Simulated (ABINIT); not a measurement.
Single-point calculation of Ti

- system: Ti (2 atoms in the cell)
- method: Kohn-Sham DFT of a periodic cell, PBE, JTH PAW PBE v2.0, no spin polarisation (ABINIT 10.8.3)

The structure derives from an entry of the Crystallography Open Database. The geometry was changed: biaxial strain of -4 %.

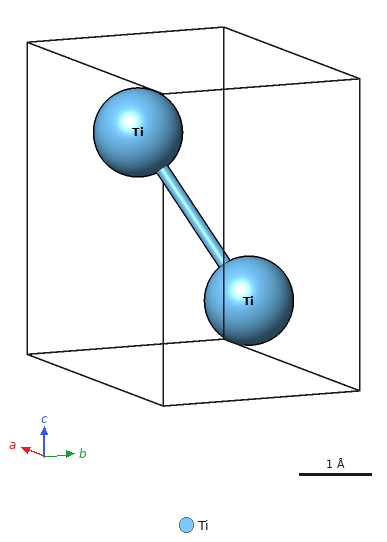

**Figure 1.** The structure (ball-and-stick view of the cell of the calculation, seen at an oblique angle). An atom can appear more than once, as a periodic image. Near neighbours in the periodic cell (some may lie outside the picture): Ti has 12 Ti at 2.83 to 2.85 Å.

**The input**
```
pp_dirpath "./"
pseudos "Ti.GGA_PBE-JTH.xml"

acell 3*1.0 Angstrom
rprim
     2.8320000000     0.0000000000     0.0000000000
    -1.4160000000     2.4525839436     0.0000000000
     0.0000000000     0.0000000000     4.6800000000
ntypat 1
znucl 22
natom 2
typat 1 1
xred
     0.6666666667     0.3333333333     0.7500000000
     0.3333333333     0.6666666667     0.2500000000
chkprim 0
chksymtnons 0
tolsym 1.0e-6

ecut 15.0
pawecutdg 30.0
pawxcdev 0

kptopt 1
ngkpt 10 10 6
nshiftk 1
shiftk 0.0 0.0 0.0

ixc 11

nband 16
occopt 3
tsmear 0.00183747

nstep 100
tolvrs 1.0e-9

iomode 3
prtwf 0
prtden 0
prteig 0
prtebands 0
enunit 2
```

Machine: 1 thread of Arm Neoverse V2, 24 GiB of memory available, shared host.

Command:
```bash
abinit run.abi > log 2>&1
```

**Log**
```
.Version 10.8.3 of ABINIT
 Symmetries : space group P6_3/m m c (#194); Bravais hP (primitive hexag.)
================================================================================
 Values of the parameters that define the memory need of the present run
     intxc =       0    ionmov =       0      iscf =      17    lmnmax =      18
     lnmax =       6     mgfft =      32  mpssoang =       3    mqgrid =    3001
     natom =       2  nloc_mem =       2    nspden =       1   nspinor =       1
    nsppol =       1      nsym =      24    n1xccc =       1    ntypat =       1
    occopt =       3   xclevel =       2
       mpw =         622          nfft =       12800          nkpt =          56
 PAW method is used; the additional fine FFT grid is defined by:
   mgfftf=        45    nfftf =     40500
================================================================================
================================================================================

--------------------------------------------------------------------------------
------------- Echo of variables that govern the present computation ------------
--------------------------------------------------------------------------------
 -outvars: echo values of preprocessed input variables --------
            acell      1.8897261259E+00  1.8897261259E+00  1.8897261259E+00 Bohr
              amu      4.78800000E+01
          chkprim           0
      chksymtnons           0
             ecut      1.50000000E+01 Hartree
           enunit           2
                       outvar_i_n : Printing only first  50 k-points.
              ixc          11
                       outvar_i_n : Printing only first  50 k-points.
         kptrlatt       10    0    0      0   10    0      0    0    6
          kptrlen      5.30635096E+01
            natom           2
            nband          16
            ngfft          20      20      32
          ngfftdg          30      30      45
             nkpt          56
            nstep         100
             nsym          24
           ntypat           1
                       prtocc : prtvol=0, do not print more k-points.
           occopt           3
        pawecutdg      3.00000000E+01 Hartree
         pawxcdev           0
           prtden           0
        prtebands           0
           prteig           0
            prtwf           0
            rprim      2.8320000000E+00  0.0000000000E+00  0.0000000000E+00
                      -1.4160000000E+00  2.4525839436E+00  0.0000000000E+00
                       0.0000000000E+00  0.0000000000E+00  4.6800000000E+00
          spgroup         194
           tolsym      1.00000000E-06
           tolvrs      1.00000000E-09
           tsmear      1.83747000E-03 Hartree
            typat      1  1
           useylm           1
                       outvars : Printing only first  50 k-points.
           xangst      1.4160000000E+00  8.1752798120E-01  3.5100000000E+00
                      -5.3481834935E-17  1.6350559624E+00  1.1700000000E+00
            xcart      2.6758521943E+00  1.5449039847E+00  6.6329387019E+00
                      -1.0106602074E-16  3.0898079695E+00  2.2109795673E+00
             xred      6.6666666667E-01  3.3333333333E-01  7.5000000000E-01
                       3.3333333333E-01  6.6666666667E-01  2.5000000000E-01
            znucl       22.00000

================================================================================

 chkinp: Checking input parameters for consistency.

================================================================================
== DATASET  1 ==================================================================

--- !DatasetInfo
iteration_state: {dtset: 1, }
dimensions: {natom: 2, nkpt: 56, mband: 16, nsppol: 1, nspinor: 1, nspden: 1, mpw: 622, }
cutoff_energies: {ecut:  15.0, pawecutdg:  30.0, }
electrons: {nelect:   2.40000000E+01, charge:   0.00000000E+00, occopt:   3.00000000E+00, tsmear:   1.83747000E-03, }
meta: {optdriver: 0, ionmov: 0, optcell: 0, iscf: 17, paral_kgb: 0, }
...

 Exchange-correlation functional for the present dataset will be:
  GGA: Perdew-Burke-Ernzerhof functional - ixc=11
  J.P.Perdew, K.Burke, M.Ernzerhof, PRL 77, 3865 (1996)

 Real(R)+Recip(G) space primitive vectors, cartesian coordinates (Bohr,Bohr^-1):
 R(1)=  5.3517044  0.0000000  0.0000000  G(1)=  0.1868564  0.1078816  0.0000000
 R(2)= -2.6758522  4.6347120  0.0000000  G(2)=  0.0000000  0.2157631  0.0000000
 R(3)=  0.0000000  0.0000000  8.8439183  G(3)=  0.0000000  0.0000000  0.1130721
 Unit cell volume ucvol=  2.1936108E+02 bohr^3
 Angles (23,13,12)=  9.00000000E+01  9.00000000E+01  1.20000000E+02 degrees

 Coarse grid specifications (used for wave-functions):

 getcut: wavevector=  0.0000  0.0000  0.0000  ngfft=  20  20  32
         ecut(hartree)=     15.000   => boxcut(ratio)=   2.07537

 Fine grid specifications (used for densities):

 getcut: wavevector=  0.0000  0.0000  0.0000  ngfft=  30  30  45
         ecut(hartree)=     30.000   => boxcut(ratio)=   2.01782

--- Pseudopotential description ------------------------------------------------
- pspini: atom type   1  psp file is ./Ti.GGA_PBE-JTH.xml
 Pseudopotential format is: paw10
 basis_size (lnmax)=  6 (lmn_size= 18), orbitals=   0   0   1   1   2   2
 Spheres core radius: rc_sph= 2.30802695
 Shapefunction is BESSEL type: shapef(r,l)=aa(1,l)*jl(q(1,l)*r)+aa(2,l)*jl(q(2,l)*r)
 Radius for shape functions =  2.01037111
 Compensation charge density is not taken into account in XC energy/potential

   1.22378552E+03                                ecore*ucvol(ha*bohr**3)
--------------------------------------------------------------------------------

================================================================================

--- !BeginCycle
iteration_state: {dtset: 1, }
solver: {iscf: 17, nstep: 100, nline: 4, wfoptalg: 10, }
tolerances: {tolvrs: 1.00E-09, }
...

     iter   Etot(hartree)      deltaE(h)  residm     nres2
 ETOT  1  -115.01095731948    -1.150E+02 1.020E+01 4.868E+00
 ETOT  2  -117.32358071139    -2.313E+00 2.678E-01 5.992E+00
 ETOT  3  -117.30348734488     2.009E-02 9.504E-02 1.414E+00
 ETOT  4  -117.29727010630     6.217E-03 2.281E-02 2.906E-02
 ETOT  5  -117.29742046902    -1.504E-04 6.488E-03 4.923E-04
 ETOT  6  -117.29742966483    -9.196E-06 9.730E-03 9.295E-04
 ETOT  7  -117.29742609728     3.568E-06 3.661E-03 3.923E-05
 ETOT  8  -117.29742607693     2.035E-08 1.548E-03 1.119E-06
 ETOT  9  -117.29742608968    -1.275E-08 3.004E-03 8.082E-07
 ETOT 10  -117.29742608802     1.661E-09 1.498E-03 5.086E-08
 ETOT 11  -117.29742608807    -5.149E-11 1.300E-03 1.583E-11

 At SCF step   11       nres2   =  1.58E-11 < tolvrs=  1.00E-09 =>converged.

 Cartesian components of stress tensor (hartree/bohr^3)
  sigma(1 1)= -3.56893783E-04  sigma(3 2)=  0.00000000E+00
  sigma(2 2)= -3.56893785E-04  sigma(3 1)=  0.00000000E+00
  sigma(3 3)= -1.79355280E-04  sigma(2 1)=  0.00000000E+00

--- !ResultsGS
iteration_state: {dtset: 1, }
comment   : Summary of ground state results
lattice_vectors:
- [  5.3517044,   0.0000000,   0.0000000, ]
- [ -2.6758522,   4.6347120,   0.0000000, ]
- [  0.0000000,   0.0000000,   8.8439183, ]
lattice_lengths: [   5.35170,    5.35170,    8.84392, ]
lattice_angles: [ 90.000,  90.000, 120.000, ] # degrees, (23, 13, 12)
lattice_volume:   2.1936108E+02
convergence: {deltae: -5.149E-11, res2:  1.583E-11, residm:  1.300E-03, diffor: null, }
etotal    :  -1.17297426E+02
entropy   :   0.00000000E+00
fermie    :   3.08392224E-01
cartesian_stress_tensor: # hartree/bohr^3
- [ -3.56893783E-04,   0.00000000E+00,   0.00000000E+00, ]
- [  0.00000000E+00,  -3.56893785E-04,   0.00000000E+00, ]
- [  0.00000000E+00,   0.00000000E+00,  -1.79355280E-04, ]
pressure_GPa:   8.7591E+00
xred      :
- [  6.6667E-01,   3.3333E-01,   7.5000E-01, Ti]
- [  3.3333E-01,   6.6667E-01,   2.5000E-01, Ti]
cartesian_forces: # hartree/bohr
- [ -1.06916800E-28,  -7.62527831E-29,  -3.19252516E-23, ]
- [  1.06916800E-28,   7.62527831E-29,   3.19252516E-23, ]
force_length_stats: {min:   3.19252516E-23, max:   3.19252516E-23, mean:   3.19252516E-23, }
...

 Integrated electronic density in atomic spheres:
 ------------------------------------------------
 Atom  Sphere_radius  Integrated_density
    1        2.30803         10.24588171
    2        2.30803         10.24588171

================================================================================

 ----iterations are completed or convergence reached----

 Mean square residual over all n,k,spin=   46.847E-07; max=  13.000E-04
 reduced coordinates (array xred) for    2 atoms
       0.666666666667      0.333333333333      0.750000000000
       0.333333333333      0.666666666667      0.250000000000
 rms dE/dt=  1.6301E-22; max dE/dt=  2.8234E-22; dE/dt below (all hartree)
    1       0.000000000000     -0.000000000000      0.000000000000
    2      -0.000000000000     -0.000000000000     -0.000000000000

 cartesian coordinates (angstrom) at end:
    1      1.41600000000000     0.81752798120000     3.51000000000000
    2     -0.00000000000000     1.63505596240000     1.17000000000000

 cartesian forces (hartree/bohr) at end:
    1     -0.00000000000000    -0.00000000000000    -0.00000000000000
    2      0.00000000000000     0.00000000000000     0.00000000000000
 frms,max,avg= 1.8432053E-23 3.1925252E-23   0.000E+00  0.000E+00  0.000E+00 h/b

 cartesian forces (eV/Angstrom) at end:
    1     -0.00000000000000    -0.00000000000000    -0.00000000000000
    2      0.00000000000000     0.00000000000000     0.00000000000000
 frms,max,avg= 9.4781425E-22 1.6416624E-21   0.000E+00  0.000E+00  0.000E+00 e/A
 length scales=  1.889726125908  1.889726125908  1.889726125908 bohr
              =  1.000000000000  1.000000000000  1.000000000000 angstroms
 Fermi (or HOMO) energy (hartree) =   0.30839   Average Vxc (hartree)=  -0.41583
 Eigenvalues (hartree) for nkpt=  56  k points:
 kpt#   1, nband= 16, wtk=  0.00167, kpt=  0.0000  0.0000  0.0000 (reduced coord)
  -1.77472   -1.76905   -0.91662   -0.88760   -0.88760   -0.88694   -0.88398   -0.88398
   0.07592    0.20307    0.32952    0.33273    0.34053    0.34053    0.35799    0.35800
      occupation numbers for kpt#   1
   2.00000    2.00000    2.00000    2.00000    2.00000    2.00000    2.00000    2.00000
   2.00000    2.00000    0.00002    0.00000    0.00000    0.00000    0.00000    0.00000
 prteigrs : prtvol=0 or 1, do not print more k-points.

 Fermi (or HOMO) energy (eV) =   8.39178   Average Vxc (eV)= -11.31540
 Eigenvalues (   eV  ) for nkpt=  56  k points:
 kpt#   1, nband= 16, wtk=  0.00167, kpt=  0.0000  0.0000  0.0000 (reduced coord)
 -48.29265  -48.13828  -24.94245  -24.15269  -24.15269  -24.13479  -24.05426  -24.05426
   2.06601    5.52590    8.96673    9.05399    9.26634    9.26634    9.74151    9.74155
 prteigrs : prtvol=0 or 1, do not print more k-points.

--- !EnergyTerms
iteration_state     : {dtset: 1, }
comment             : Components of total free energy in Hartree
kinetic             :  1.55420415636943E+01
hartree             :  2.21147765476028E+01
xc                  : -6.50128737701188E+00
Ewald energy        : -8.68830991927768E+01
psp_core            :  5.57886336574591E+00
local_psp           : -6.67854223522935E+01
PAW spherical_terms : -3.62599733274591E-01
internal            : -1.17296727178314E+02
'-kT*entropy'       : -6.97221802883538E-04
total_energy        : -1.17297424400117E+02
total_energy_eV     : -3.19182552101033E+03
...

--- !EnergyTermsDC
iteration_state     : {dtset: 1, }
comment             : '"Double-counting" decomposition of free energy'
band_energy         : -1.59022304911264E+01
Ewald energy        : -8.68830991927768E+01
psp_core            :  5.57886336574591E+00
xc_dc               : -2.13557731633606E+01
PAW spherical_terms :  1.26551061524737E+00
internal            : -1.17296728866270E+02
'-kT*entropy'       : -6.97221802883538E-04
total_energy_dc     : -1.17297426088073E+02
total_energy_dc_eV  : -3.19182556694197E+03
...

--- !EnergyTermsWithPAWCore
iteration_state     : {dtset: 1, }
comment             : 'Components of total free energy, including PAW core contributions'
Total energy        : -1.70761750031577E+03
Total energy DC     : -1.70761750200373E+03
Total energy (eV)   : -4.64666393614890E+04
Total energy DC (eV): -4.64666394074206E+04
...

 Cartesian components of stress tensor (hartree/bohr^3)
  sigma(1 1)= -3.56893783E-04  sigma(3 2)=  0.00000000E+00
  sigma(2 2)= -3.56893785E-04  sigma(3 1)=  0.00000000E+00
  sigma(3 3)= -1.79355280E-04  sigma(2 1)=  0.00000000E+00

-Cartesian components of stress tensor (GPa)         [Pressure=  8.7591E+00 GPa]
- sigma(1 1)= -1.05001776E+01  sigma(3 2)=  0.00000000E+00
- sigma(2 2)= -1.05001777E+01  sigma(3 1)=  0.00000000E+00
- sigma(3 3)= -5.27681452E+00  sigma(2 1)=  0.00000000E+00

== END DATASET(S) ==============================================================
================================================================================

 -outvars: echo values of variables after computation  --------
            acell      1.8897261259E+00  1.8897261259E+00  1.8897261259E+00 Bohr
           etotal     -1.1729742609E+02
            fcart     -1.0691680040E-28 -7.6252783135E-29 -3.1925251586E-23
                       1.0691680040E-28  7.6252783135E-29  3.1925251586E-23
            rprim      2.8320000000E+00  0.0000000000E+00  0.0000000000E+00
                      -1.4160000000E+00  2.4525839436E+00  0.0000000000E+00
                       0.0000000000E+00  0.0000000000E+00  4.6800000000E+00
           strten     -3.5689378330E-04 -3.5689378499E-04 -1.7935528012E-04
                       0.0000000000E+00  0.0000000000E+00  0.0000000000E+00
           xangst      1.4160000000E+00  8.1752798120E-01  3.5100000000E+00
                      -5.3481834935E-17  1.6350559624E+00  1.1700000000E+00
             xred      6.6666666667E-01  3.3333333333E-01  7.5000000000E-01
                       3.3333333333E-01  6.6666666667E-01  2.5000000000E-01
 Calculation completed.
```

**Summary**

- outcome: converged
- space group (tolerance 0.01 Å): P6₃/mmc (194)
- electrons treated: 24
- free energy: −3191.8256 eV
- Fermi energy: 8.392 eV
- gap on the k-point mesh: none (metallic)
- pressure: 8.76 GPa
- largest force (length of the vector): under 0.001 eV/Å
- wall time: 15 s
- peak memory: 0.1 GiB

**Remarks**

The cell is under a pressure of 8.8 GPa at this level, so it is not at its equilibrium volume.
